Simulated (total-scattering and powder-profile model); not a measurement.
# Sr₂CuCO₅: the same powder, randomly packed and textured

Sr₂CuCO₅, tetragonal, space group I4̄ (No. 82), a = 7.878 Å and c = 15.311 Å (computed by DFT). The lines were simulated for X-rays of 0.4138 Å, once for crystallites that point in all directions alike and once for a sample with a preferred orientation. Lines that stand closer than their width are drawn as one, and each pattern is scaled to its own strongest.

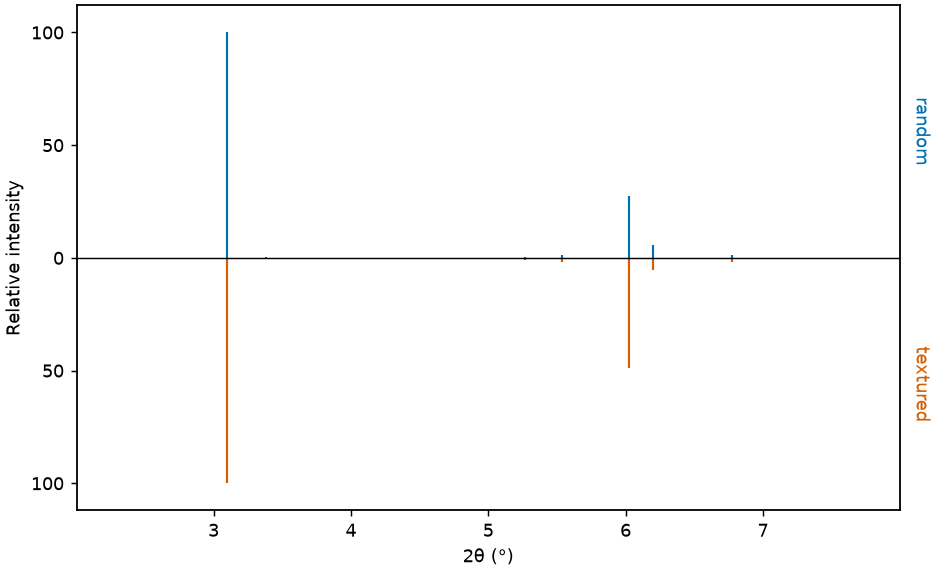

The clearest sign is the peak at 6.0°, (200): 27 % of the strongest in the random powder, 49 % in the textured one. The texture follows the March–Dollase function with parameter 0.5, under 1: crystallites lie mostly with (111) planes parallel to the sample's surface, as plates do, and reflections of planes near to them gain. The structure is taken as given: this run doesn't tell whether it is the form that the compound takes at room conditions.
